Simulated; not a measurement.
# Field-gradient calculation of LiCl

System: LiCl (Fm-3m, 2 atoms in the cell).
Method: DFT, PBE, plane waves, PAW, no spin polarisation.

The structure derives from a Materials Project entry. Figures and captions count atoms from 1; the log counts them from 0 in places.

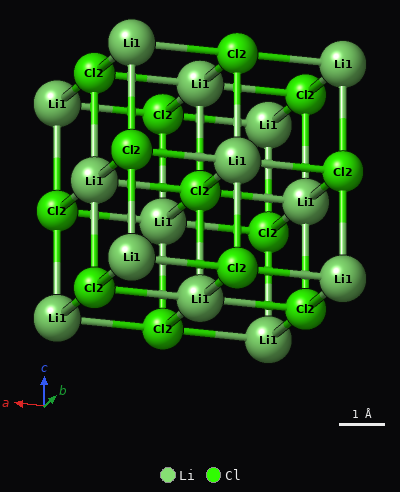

The input geometry (ball-and-stick view of the cell 4 times as large as that of the calculation, set on its symmetry axes, seen at an oblique angle; atoms are numbered from 1 in the order of the input).

## The input
```yaml
crystal:
  lattice:
    - [0.0, 2.542122339, 2.542122339]
    - [2.542122339, 0.0, 2.542122339]
    - [2.542122339, 2.542122339, 0.0]
  atoms:
    - { symbol: Li, position: [0.0, 0.0, 0.0] }
    - { symbol: Cl, position: [0.5, 0.5, 0.5] }
kpoints:
  mp_grid: { grid: [14, 14, 14] }
scf:
  occupations: { method: fermi_dirac, width: 0.02 }
  n_extra_bands: 8
hamiltonian:
  xc: pbe
  pseudopotentials: { kind: paw, frozen_core: stored }
output:
  forces: true
  stress: true
  populations: true
  efg: { quadrupole_moments_barn: { Li: -0.0401, Cl: -0.08112 } }
```

Run as:
```bash
dft run input.yaml --threads 1 --pin off --max-ram 3072MiB --backend cpu --events-out ev --progress --plain --runs-dir out
```

## Log
```
scf.n_extra_bands = 8 over 5 filled bands (N_el = 10.0): the run solves 13 bands
Engine: dft, x86_64-unknown-linux-gnu
Pseudopotentials: kind: paw
Pseudopotential: Li, paw, valence charge 3, recommended cutoff 420 eV (normal), Li.paw
Pseudopotential: Cl, paw, valence charge 7, recommended cutoff 420 eV (normal), Cl.paw
Functional definition: PBE
  parameter kappa = 0.804
  parameter beta = 0.06672455060314922
  exchange = pbe_x(kappa = kappa, mu = beta*pi^2/3)
  correlation = pbe_c(beta = beta)
Crystal: 2 atoms, lattice volume = 32.856 Å³
Basis set: ecut = 420 eV, 645 PW (Γ), exchange–correlation on 50×50×50 points (8 copies of the dense FFT grid, shifted against one another)
Bands: 13, of which v1, the nominal top of the filled ones, is band 5 counted from 1 (4 counted from 0)
Symmetry: 48 space group operations
Space group: Fm-3m (ITA 225), of the structure as read, at distance tolerance 3.2e-5 Å
k-points: 104 of 2744
Non-local potential: Li, projectors of the file, l = 0: 3, l = 1: 2, l = 2: 1
Non-local potential: Cl, projectors of the file, l = 0: 2, l = 1: 2, l = 2: 2
PAW form: soft (Blöchl's): semilocal exchange-correlation on the pseudo side does not see the compensation charge
PAW one-centre angular grid: Li, 110 points (default); XC on 64 Gauss nodes
PAW one-centre angular grid: Cl, 110 points (default); XC on 64 Gauss nodes
Initial density: superposition of atomic densities (neutral atoms: chi_scale 0, normalization atom), corrected by the library's trained network
Initial wavefunctions: pseudopotential atomic-orbital guess
Functional: x = pbe(κ = 0.804, μ = 0.2195149727645171), c = pbe(β = 0.06672455060314922)
SCF iter   1: F=—  HF=-1287.828778 eV  |F-HF|=—  |Δ(HF+E_count)|=         —  Δρ=2.59e-4  dr2=2.04e-5  ethr=1.77e-3  ⟨swp⟩=7.5  Hψ=8845  notcnv=0
preconditioner: auto → none  [insulator: Δε(μ)=6.485 eV  Ē_g=17.669 eV  σ=0.020 eV  W_gap=1.00  n_scr=8 (ndim 8)  ℏωp=18.3 eV  f_vac=0.000  D(μ)=0.00/eV (n_scr^D=0)  ε∞_Penn≈2.1]
SCF iter   2: F=—  HF=-1287.828663 eV  |F-HF|=—  |Δ(HF+E_count)|=   1.15e-4  Δρ=1.95e-4  dr2=1.79e-5  ethr=2.04e-7  ⟨swp⟩=2.6  Hψ=2873  notcnv=0  defer=178
SCF iter   3: F=—  HF=-1287.828650 eV  |F-HF|=—  |Δ(HF+E_count)|=   1.34e-5  Δρ=8.78e-5  dr2=2.74e-6  ethr=1.79e-7  ⟨swp⟩=2.2  Hψ=1425  notcnv=0  defer=178
SCF iter   4: F=—  HF=-1287.828646 eV  |F-HF|=—  |Δ(HF+E_count)|=   3.26e-6  Δρ=4.02e-5  dr2=6.94e-7  ethr=2.74e-8  ⟨swp⟩=2.0  Hψ=1439  notcnv=0  defer=178
iter 5 did not close the SCF: its close was put off for the readings that it lacked (scf_convergence_deferred on its scf_iter line)
SCF iter   5: F=-1287.828646 eV  HF=-1287.828646 eV  |F-HF|=4.94e-8  |Δ(HF+E_count)|=   2.33e-7  Δρ=1.22e-5  dr2=6.60e-8  ethr=6.94e-9  ⟨swp⟩=2.0  Hψ=1383  notcnv=0  defer=178
SCF iter   6: F=-1287.828646 eV  HF=-1287.828646 eV  |F-HF|=1.89e-9  |Δ(HF+E_count)|=   2.31e-8  Δρ=2.34e-6  dr2=2.61e-9  ethr=6.60e-10  ⟨swp⟩=5.1  Hψ=5682  notcnv=0
SCF 1 converged in 6 iterations: F = -1287.828646 eV  dr2 = 2.61e-9
  greatest PAW one-centre occupation: 1.000 electrons in one spin orbital (limit 2), on the Li atom at site 0 (counted from 0), in its partial waves of l = 0
```

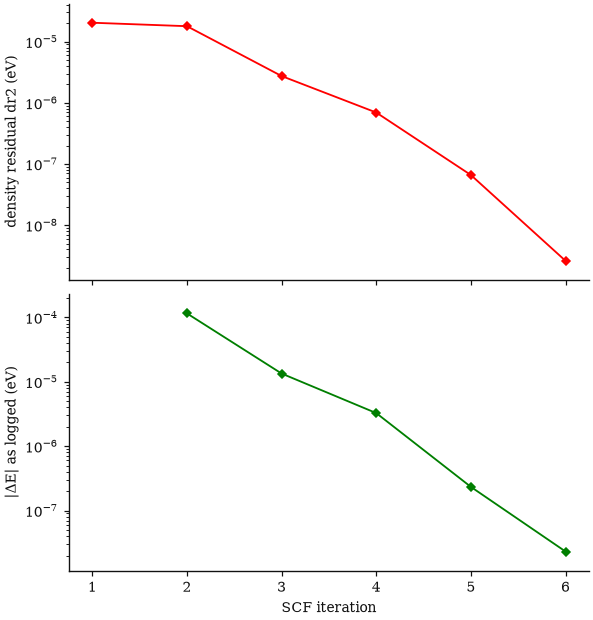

Convergence of the self-consistent field: density residual dr2 and size of the energy change against the SCF iteration. The residual falls at every step.

```
SCF converged after 6 iterations
Free energy (F): -1287.828646 eV
Harris-Foulkes:  -1287.828646 eV  (|F-HF|=1.89e-9)
Internal energy: -1287.828646 eV  (E = F + TS)
E sigma→0 (E₀):  -1287.828646 eV
Fermi energy:    5.217858 eV
--- Per-component energies (eV) ---
  E_band       = -101.260262
  E_kinetic    = 184.108292
  E_local      = -319.399029  (includes V_loc(G=0)·N_el)
  E_nonlocal   = -4.701948
  E_hartree    = 92.803159
  E_xc         = -118.808988
  E_vxc        = -137.118346  (∫ρ·V_xc dr)
  E_paw        = -680.443450  (= ΣΔE_a)
  E_vpaw       = -9.754972  (= ΣTr[D̂ρ^β])
  E_aug_tail   = 0.000096  (compensation charges beyond the density's cutoff)
  E_ewald      = -441.386778
  E_smearing   = -0.000000  (= −TS)
  E_closure    = -0.000000  (closes the sum)
  Σ components = -1287.828646   (vs F -1287.828646, Δ=0.00e0)
--- Forces (eV/Å), atoms counted from 1 ---
  atom   1  Li    -0.00000000     0.00000000     0.00000000
  atom   2  Cl     0.00000000    -0.00000000    -0.00000000
  max |Σ_I F_I| component: 1.03e-29 eV/Å
--- Stress (GPa, compression-positive) ---
        1.340933       0.000000       0.000000
       -0.000000       1.340933       0.000000
       -0.000000       0.000000       1.340933
  P = ⅓ Tr σ = 1.3409 GPa (13.409 kbar)
--- PAW observables at the nuclei: V_zz in 10²¹ V/m², potentials from the cell's mean, atoms counted from 1 ---
  atom   1  Li V_zz =    -0.000000   η = 0.0000   by run symmetry: forbidden   C_q = +0.0000 MHz
            electrostatic potential = -165.552369 V   contact ρ = none
  atom   2  Cl V_zz =    -0.000000   η = 0.0000   by run symmetry: forbidden   C_q = +0.0000 MHz
            electrostatic potential = -1773.289854 V   contact ρ = none
--- Band table (eV; the first three rows and the last of 104) ---
  k-point 0: bands = ["-41.5212", "-11.5545", "1.9381", "1.9381", "1.9381", "8.4219", "13.7456", "13.7456", "13.7456", "16.3274", "16.3274", "16.6349", "16.6349"]
  k-point 1: bands = ["-41.5210", "-11.5278", "1.7446", "1.9234", "1.9234", "8.5980", "13.4246", "13.7838", "13.7838", "15.3738", "15.3738", "16.8377", "17.8421"]
  k-point 2: bands = ["-41.5206", "-11.4513", "1.2495", "1.8831", "1.8831", "8.9835", "12.9202", "13.5773", "13.5773", "14.9359", "14.9359", "17.1623", "19.3496"]
  k-point 103: bands = ["-41.5171", "-10.6949", "-0.4702", "-0.0681", "0.8307", "11.2201", "11.9221", "12.4775", "12.8840", "17.5480", "18.4614", "20.0348", "21.0093"]
--- Löwdin populations: 2 sites ---
  site symbol       q [e]
     0     Li      2.3170
     1     Cl      7.6220
  spilling = 0.006100 (of n_electrons = 10.000000)
```

## File populations.tsv
```
# site	symbol	l	j	q
# orbitals = lowdin
# n_electrons = 10.000000
# spilling = 0.006100
0	Li	0_1S	-	1.980920
0	Li	0_2S	-	0.336061
1	Cl	0_3S	-	1.870819
1	Cl	1_3P	-	5.751201
```

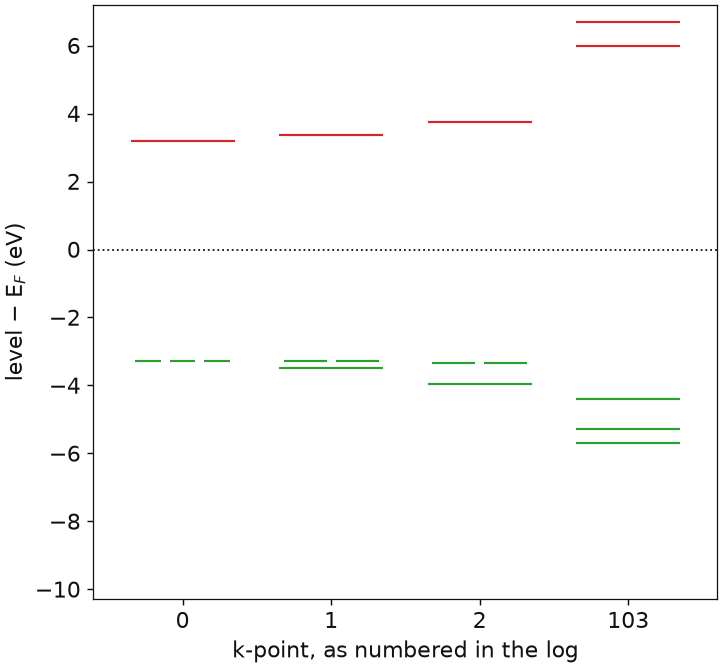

Kohn–Sham levels near the Fermi level (dotted) at the few k-points that the log prints; levels within 0.02 eV of each other stand side by side. Among these points the highest filled and lowest empty levels are 6.48 eV apart, which is the gap on the mesh.

## Summary

| quantity | value |
| --- | --- |
| outcome | converged |
| space group (tolerance 0.01 Å) | Fm-3m (225) |
| electrons treated | 10 |
| free energy | −1287.8286 eV |
| Fermi energy | 5.218 eV |
| gap on the k-point mesh | 6.48 eV |
| pressure | 1.34 GPa |
| field gradient V_zz (10²¹ V/m²) | zero at all sites |
| largest force (length of the vector), held atoms and coordinates included | under 0.001 eV/Å |
| hardware | 1 thread of Intel Xeon (Sapphire Rapids), 64 GiB of memory available, shared host |
| wall time | 2.1 s |
| peak memory | 0.37 GiB |

## Remarks

Settings chosen away from the usual ones: kpoints.mp_grid.grid = [14, 14, 14], scf.n_extra_bands = 8.
